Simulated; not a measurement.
# Relaxation around a B vacancy in AlBO₃

A B vacancy in AlBO₃, a crystal with space group R3̄c: neutral, in a supercell of 79 atoms whose total spin moment was set to 1 μB. The atoms were relaxed with PBEsol.

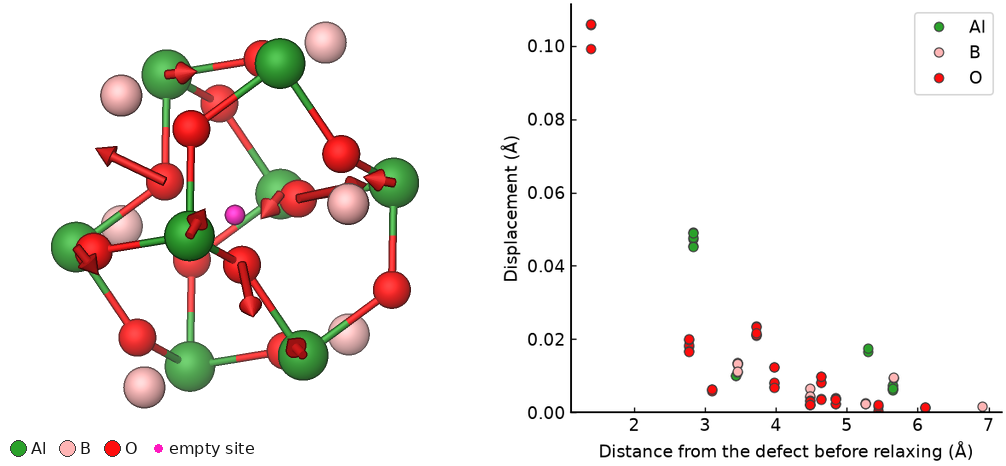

Left: the surroundings of the defect before relaxing, with arrows 14 times as long as the displacements. Right: how far each atom moves.

The nearest neighbours of the empty site are three O. Their distance from it grows from 1.38 to 1.49 Å on average. The largest displacement is 0.11 Å; beyond 4.5 Å, half the shortest distance between a defect and its periodic image, no atom moves by more than 0.02 Å.

The run (relaxation of atoms, PBEsol, spin-polarised, Al16B15O48, 79 atoms, k-mesh 1×1×1, cutoff 420 eV) took 2.4 min on 4 threads of Arm Neoverse V2, shared host.
